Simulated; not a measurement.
Run report: LaP, single-point calculation

- system: LaP (Fm-3m, 2 atoms in the cell)
- method: DFT r2SCAN, scalar-relativistic, plane waves, PAW, no spin polarisation

The structure derives from an entry of the Crystallography Open Database. Figures and captions count atoms from 1; the log counts them from 0 in places.

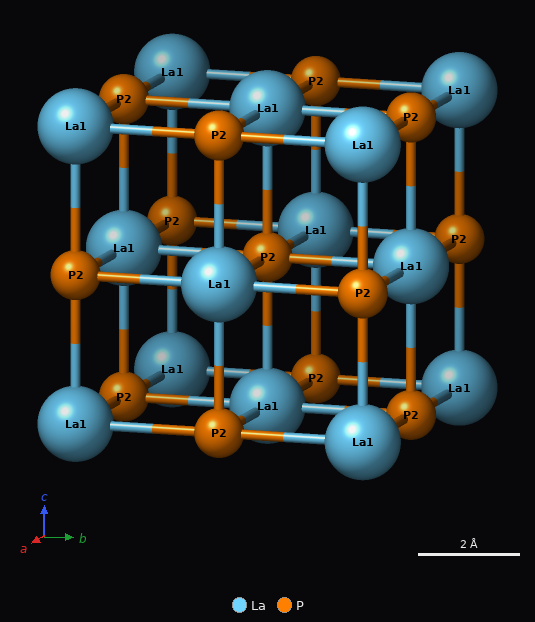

**Figure 1.** The structure (ball-and-stick view of the cell 4 times as large as that of the calculation, set on its symmetry axes, seen slightly off an axis; atoms are numbered from 1 in the order of the input).

The input
```yaml
crystal:
  lattice:
    - [0.0, 3.0125, 3.0125]
    - [3.0125, 0.0, 3.0125]
    - [3.0125, 3.0125, 0.0]
  atoms:
    - { symbol: La, position: [0.0, 0.0, 0.0] }
    - { symbol: P, position: [0.5, 0.5, 0.5] }
basis:
  ecutwfc: 500
  fft_grid_basis: typed
kpoints:
  mp_grid: { grid: [10, 10, 10] }
hamiltonian:
  xc: r2scan
  pseudopotentials: { kind: paw }
scf:
  occupations: { method: gaussian, width: 0.05 }
  n_extra_bands: 6
output:
  forces: true
  stress: false
  eigenvalues: true
  bader: false
  write_density: false
  volumetric_format: npy
  band_densities:
    - { e_range: [-0.25, 0.25] }
    - { e_range: [-1.2, 0.0] }
    - { e_range: [0.0, 1.2] }
    - { e_range: [-3.22, -2.13] }
    - { e_range: [-2.13, -1.07] }
    - { e_range: [-9.71, -8.11] }
    - { e_range: [-16.76, -15.98] }
  dos:
    e_range: [-30, 8]
    de: 0.02
    method: { smearing: { sigma: 0.03, scheme: gaussian } }
    projected: { site_lists: { La: [La], P: [P] } }
checkpoint:
  read: start.run
  write: ck
  compress: false
  write_wavefunctions: false
  write_every: 100000
```

Launch command:
```bash
dft run input.yaml --threads 1 --pin off --max-ram 2560MiB --backend cpu --events-out ev --progress --plain --runs-dir out
```

The program's output
```
La: projections on atomic orbitals take those of the free atom [Kr 4d10] 4f0 5s2 5p6 5d1 6s2, of charge +0.00 (hamiltonian.pseudopotentials.projection_atoms); the dataset's partial waves leave at most 1.9e-5 of an orbital's norm unspanned inside its sphere
scf.n_extra_bands = 6 over 8 filled bands (N_el = 16.0): the run solves 14 bands
Engine: dft, aarch64-unknown-linux-gnu
Pseudopotentials: kind: paw
Pseudopotential: La, paw, valence charge 11, recommended cutoff 500 eV (meta_gga), La.paw
Pseudopotential: P, paw, valence charge 5, recommended cutoff 500 eV (meta_gga), P.paw
Functional definition: r2SCAN
  parameter k0 = 0.174
  parameter k1 = 0.065
  parameter a1 = 4.9479
  exchange = r2scan_x(k0 = k0, k1 = k1, a1 = a1)
  correlation = r2scan_c
Crystal: 2 atoms, lattice volume = 54.678 Å³
Basis set: ecut = 500 eV, 1411 PW (Γ), exchange–correlation on 128×128×128 points (64 copies of the dense FFT grid, shifted against one another)
Bands: 14, of which v1, the nominal top of the filled ones, is band 8 counted from 1 (7 counted from 0)
Symmetry: 48 space group operations
Space group: Fm-3m (ITA 225), of the structure as read, at distance tolerance 3.8e-5 Å
k-points: 47 of 1000
Non-local potential: La, projectors of the file, l = 0: 3, l = 1: 2, l = 2: 2, l = 3: 3
Non-local potential: P, projectors of the file, l = 0: 2, l = 1: 2, l = 2: 2
PAW form: soft (Blöchl's): semilocal exchange-correlation on the pseudo side does not see the compensation charge
PAW frozen core: La, regenerated for the run's functional (the file was generated under x = pbe(κ = 0.804, μ = 0.2195149727645171), c = pbe(β = 0.06672455060314922))
PAW frozen core: P, regenerated for the run's functional (the file was generated under x = pbe(κ = 0.804, μ = 0.2195149727645171), c = pbe(β = 0.06672455060314922))
PAW one-centre angular grid: La, 974 points (default); XC on 160 Gauss nodes
PAW one-centre angular grid: P, 302 points (default); XC on 160 Gauss nodes
Initial density: read from a saved state, or passed on in memory by an earlier SCF of this step, an earlier step, the calling program or the single point that the run made first
Stability of the state it starts from, as read at its close in the unpolarized treatment: not read negative (Ritz values of 1 − χ₀K, real part plus size of imaginary part, from 0.98 to 2.4, by its mixing steps under the symmetry group of the SCF that read it)
Initial wavefunctions: pseudopotential atomic-orbital guess
Functional: x = r2scan, c = r2scan; τ floored in thin density (d = 2e-4 eV/Å³)
iter 1 solved again at ethr=1.09e-7 eV; its pass at ethr=3.10e-3 eV (dr2=1.74e-5 eV) is discarded
SCF iter   1: F=—  HF=-7027.480418 eV  |F-HF|=—  |Δ(HF+E_count)|=         —  Δρ=5.64e-6  dr2=1.27e-8  dr2_τ=1.51e-9  ethr=1.09e-7  ⟨swp⟩=3.7  Hψ=5566  notcnv=0
preconditioner: auto → none  [insulator: Δε(μ)=0.051 eV  Ē_g=11.886 eV  σ=0.050 eV  W_gap=0.53  n_scr=14 (ndim 8)  ℏωp=18.8 eV  f_vac=0.000  D(μ)=0.10/eV (n_scr^D=0)  ε∞_Penn≈3.5]
SCF iter   2: F=-7027.480418 eV  HF=-7027.480418 eV  |F-HF|=2.12e-9  |Δ(HF+E_count)|=   1.09e-7  Δρ=3.01e-6  dr2=2.60e-9  dr2_τ=2.60e-10  ethr=7.93e-11  ⟨swp⟩=8.6  Hψ=3255  notcnv=0
SCF 1 converged in 2 iterations: F = -7027.480418 eV  dr2 = 2.60e-9
  greatest PAW one-centre occupation: 0.967 electrons in one spin orbital (limit 2), on the La atom at site 0 (counted from 0), in its partial waves of l = 0
SCF converged after 2 iterations
Free energy (F): -7027.480418 eV
Harris-Foulkes:  -7027.480418 eV  (|F-HF|=2.12e-9)
Internal energy: -7027.480287 eV  (E = F + TS)
E sigma→0 (E₀):  -7027.480352 eV
Entropy (-TS):   -0.000131 eV (-0.065 meV/atom)
Fermi energy:    9.044638 eV
--- Per-component energies (eV) ---
  E_band       = -45.161838
  E_kinetic    = 261.716964
  E_local      = -389.116260  (includes V_loc(G=0)·N_el)
  E_nonlocal   = 127.825466
  E_hartree    = 120.335483
  E_xc         = -191.317162
  E_vxc        = -225.976614  (∫ρ·V_xc dr)
  E_paw        = -6013.743020  (= ΣΔE_a)
  E_vpaw       = -71.092529  (= ΣTr[D̂ρ^β])
  E_aug_tail   = 0.000001  (compensation charges beyond the density's cutoff)
  E_vtau       = 10.810402  (kinetic-family band-sum trace: ∫τ·v_τ [+ j·A + Jᵃ·Aᵃ] dr)
  E_ewald      = -943.159428
  E_core_change = -0.022330  (= ΣΔE_core)
  E_smearing   = -0.000131  (= −TS)
  E_closure    = 0.000000  (closes the sum)
  Σ components = -7027.480418   (vs F -7027.480418, Δ=0.00e0)
--- Forces (eV/Å), atoms counted from 1 ---
  atom   1  La    -0.00000000     0.00000000    -0.00000000
  atom   2  P      0.00000000     0.00000000    -0.00000000
  max |Σ_I F_I| component: 1.68e-30 eV/Å
--- Band table (eV; the first three rows and the last of 47) ---
  k-point 0: bands = ["-23.8725", "-6.9649", "-6.9649", "-6.9649", "-0.6342", "9.0193", "9.0193", "9.0193", "10.9873", "10.9873", "10.9873", "11.7992", "11.7992", "12.0297"]
  k-point 1: bands = ["-23.8676", "-7.0426", "-6.9696", "-6.9696", "-0.4933", "8.5676", "8.7106", "8.7106", "11.0095", "11.1346", "11.1346", "12.0348", "12.0348", "12.1647"]
  k-point 2: bands = ["-23.8546", "-7.2350", "-6.9817", "-6.9817", "-0.1240", "7.6538", "8.1299", "8.1299", "11.0983", "11.4933", "11.4933", "12.3074", "12.3074", "12.3716"]
  k-point 46: bands = ["-23.8042", "-7.3673", "-7.2734", "-7.2214", "0.1026", "7.3185", "7.9236", "7.9972", "10.9869", "11.8942", "12.3823", "12.4120", "12.4364", "12.5267"]
--- Band densities, each state counted as filled ---
  window                                       electrons  max residual (eV)  cut levels
  e_range: [-0.25, 0.25]                        0.048000             3.2e-4           0
  e_range: [-1.2, 0]                            2.084000             3.0e-6           0
  e_range: [0, 1.2]                             0.330000             4.5e-4           0
  e_range: [-3.22, -2.13]                       1.192000             1.4e-6           0
  e_range: [-2.13, -1.07]                       3.180000             2.4e-6           0
  e_range: [-9.71, -8.11]                       2.000000             2.3e-6           0
  e_range: [-16.76, -15.98]                     6.000000             5.2e-7           0
```

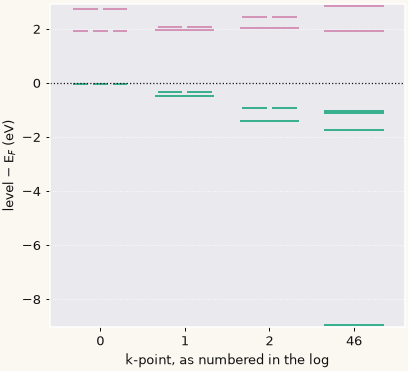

**Figure 2.** Kohn–Sham levels near the Fermi level (dotted) at the few k-points that the log prints; levels within 0.02 eV of each other stand side by side. Among these points the highest filled and lowest empty levels are 1.97 eV apart; the gap on the full mesh, 0.05 eV, has an edge at a point that isn't printed.

Summary

| quantity | value |
| --- | --- |
| outcome | converged |
| space group (tolerance 0.01 Å) | Fm-3m (225) |
| electrons treated | 16 |
| free energy | −7027.4804 eV |
| Fermi energy | 9.045 eV |
| gap on the k-point mesh | 0.05 eV |
| largest force (length of the vector) | under 0.001 eV/Å |
| hardware | 1 thread of Arm Neoverse N1, 98 GiB of memory available, shared host |
| wall time | 10 s |
| peak memory | 0.48 GiB |
